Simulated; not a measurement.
# MoP (P-6m2): a Bloch–Grüneisen fit of the computed resistivity

Wanted: a compact model of ρ(T) for MoP (P-6m2) and a check of it.

The resistivities were computed with an electronic-structure code (DFT PBE, scalar-relativistic, plane waves, PAW; PAW set soft_1) from the linearised Boltzmann equation with harmonic phonons, on q 6×6×6, k 18×18×18, scattering 36×36×32; the fit below is done by hand on them.

## 1. What is given

It takes space group P-6m2 (No. 187, hexagonal). Conventional cell: a = 3.241 Å, b = 3.241 Å, c = 3.194 Å, α = 90.00°, β = 90.00°, γ = 120.00°. Mo on site a is surrounded by 6 P at 2.46 Å. Around P on site d lie 6 Mo at 2.46 Å.

This is the relaxed cell of the run, from steps not shown here.

The mean resistivity of the three axes from 50 to 800 K, with one row held back; the colder rows stay outside the fit and test it at the end:

| T (K) | ρ (μΩ cm) |
| --- | --- |
| 50 | 0.1509 |
| 80 | 0.85 |
| 100 | 1.594 |
| 150 | 3.923 |
| 200 | 6.445 |
| 273 | 10.06 |
| 300 | 11.37 |
| 400 | ? |
| 500 | 20.67 |
| 600 | 25.18 |
| 800 | 34.10 |

## 2. The fit

Bloch and Grüneisen's form is ρ(T) = A (T/Θ)⁵ J₅(Θ/T), with J₅(z) the integral of x⁵/((eˣ − 1)(1 − e⁻ˣ)) from 0 to z. It goes as T⁵ far below Θ and as A T/(4Θ) far above. For a trial Θ the best A is the geometric mean of ρ/[(T/Θ)⁵ J₅] over the rows, and the scatter of that ratio measures the fit:

```
Θ (K)  A (μΩ cm)  scatter (%)
  268      32.24         43.3
  358      50.80         21.9
  404      62.80         10.9
  448      76.18          2.3
  492      91.67         10.5
  560      120.4         25.7
  672      182.7         48.9
```

The scatter is least at Θ = 448 K, with A = 76.18 μΩ cm (2.3 % r.m.s.).

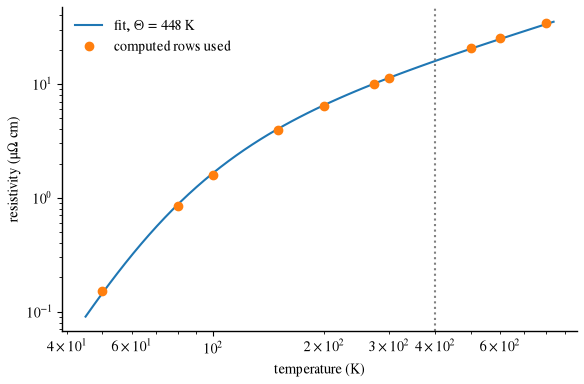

The fit through the rows used; the dotted line marks the temperature held back.

## 3. The row held back

At T = 400 K, Θ/T = 1.120, J₅ = 0.3672 and (T/Θ)⁵ = 0.5674, so the fit gives 15.87 μΩ cm. The computed value is 16.08 μΩ cm: the fit is off by -1.31 %. Outside its range, at 20 K, it gives 0.00168 against 7.7e-4 μΩ cm computed, 2.20 times that; at that temperature the run's own test moves by 8 % between meshes in the component that moves most. Among the rows used, the largest miss is +3.9 %, at 100 K.

## 4. What the two numbers mean

Θ = 448 K is 1.39 times ħω_log/k_B (323 K) and 0.72 of the highest phonon frequency (621 K). The high-temperature slope of the fit, A/(4Θ), is 0.0425 μΩ cm/K. The same slope from the run's transport coupling and plasma energy, 2π k_B λ_tr/(ħ ε₀ ω_p²) with λ_tr = 0.309, 0.309, 0.332 (xx, yy, zz) and ħω_p = 5.09, 5.09, 5.93 (xx, yy, zz) eV, is 0.0447 μΩ cm/K in the mean of the axes, +5.2 % from it. For comparison, the computed rows rise by 0.0446 μΩ cm/K between the two hottest.

## 5. Outcome

| Property | Result |
| --- | --- |
| Θ | 448 K |
| A | 76.18 μΩ cm |
| scatter of the fit | 2.3 % |
| held-back row at 400 K, fit against computed | 15.87 against 16.08 μΩ cm |

What this shows: Two numbers, Θ = 448 K and A = 76.2 μΩ cm, hold the computed ρ(T) from 50 to 800 K within 2.31 % r.m.s. and predict the held-back row within 1.31 %. At 20 K, outside the rows fitted, it gives 2.20 times the computed value. The mean hides an anisotropy: at 300 K the components are 12.5, 12.5, 9.15 (xx, yy, zz) μΩ cm. The fit describes the calculation: impurities, thermal expansion, changes of phase and anharmonicity are in neither.

The run (DFPT phonons and electron-phonon coupling, PBE, MoP, 2 atoms, k-mesh 18×18×18, cutoff 420 eV, q-mesh 6×6×6, dense mesh 36×36×32) took 3.7 min on 1 × NVIDIA GB200 (shared by up to 2 runs) with 16 threads of Arm Neoverse V2, shared host.

[Logs are printed without paths, hosts, clocks, repeated set-up lines and the standing remarks that a program may print on its own settings, such as how far it seeks lower states.]

[Hosts, paths, dates, database ids (printed as entryN), source tags and the programs' standing remarks are cut or masked in the printed files.]
